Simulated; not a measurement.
# Neighbours in K₂Te, shell by shell

K₂Te (space group Fm3̄m, No. 225), with a = 8.090 Å. The picture shows the structure after relaxing cell and atoms with PBEsol.

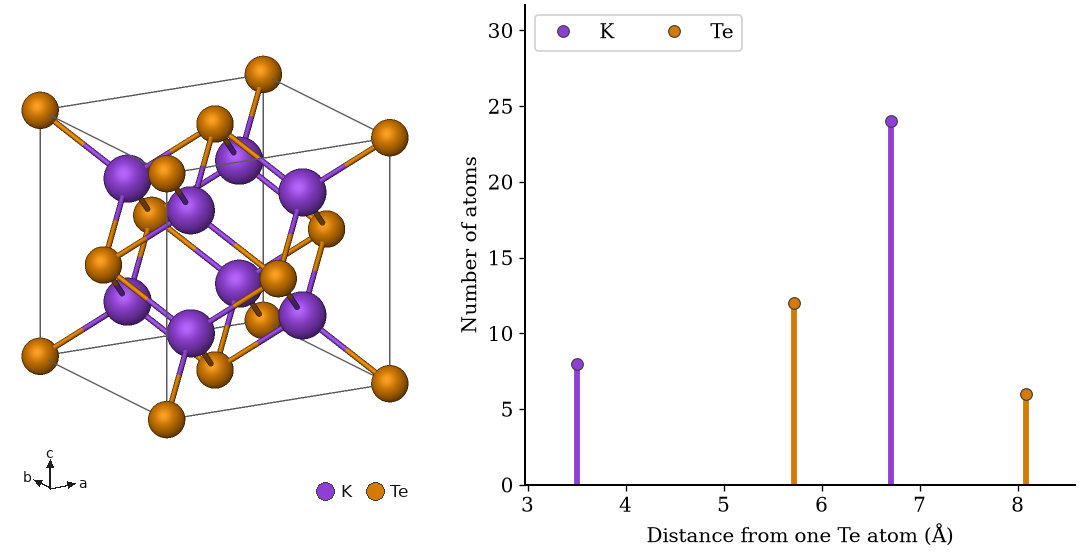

Counting outward from one Te, the atoms come in shells: 8 K at 3.50 Å, 12 Te at 5.72 Å, 24 K at 6.71 Å and 6 Te at 8.09 Å. A pair distribution function has its peaks at these distances, each broadened by the atoms' motion. The nearest other Te atoms lie 5.72 Å away, 1.63 times as far as the first shell.

| distance (Å) | element | atoms |
| --- | --- | --- |
| 3.503 | K | 8 |
| 5.720 | Te | 12 |
| 6.707 | K | 24 |
| 8.090 | Te | 6 |

The run (cell relaxation, PBEsol, K2Te, 3 atoms, k-mesh 6×6×6, cutoff 420 eV) took 3.2 s on 4 threads of Arm Neoverse V1, shared host.
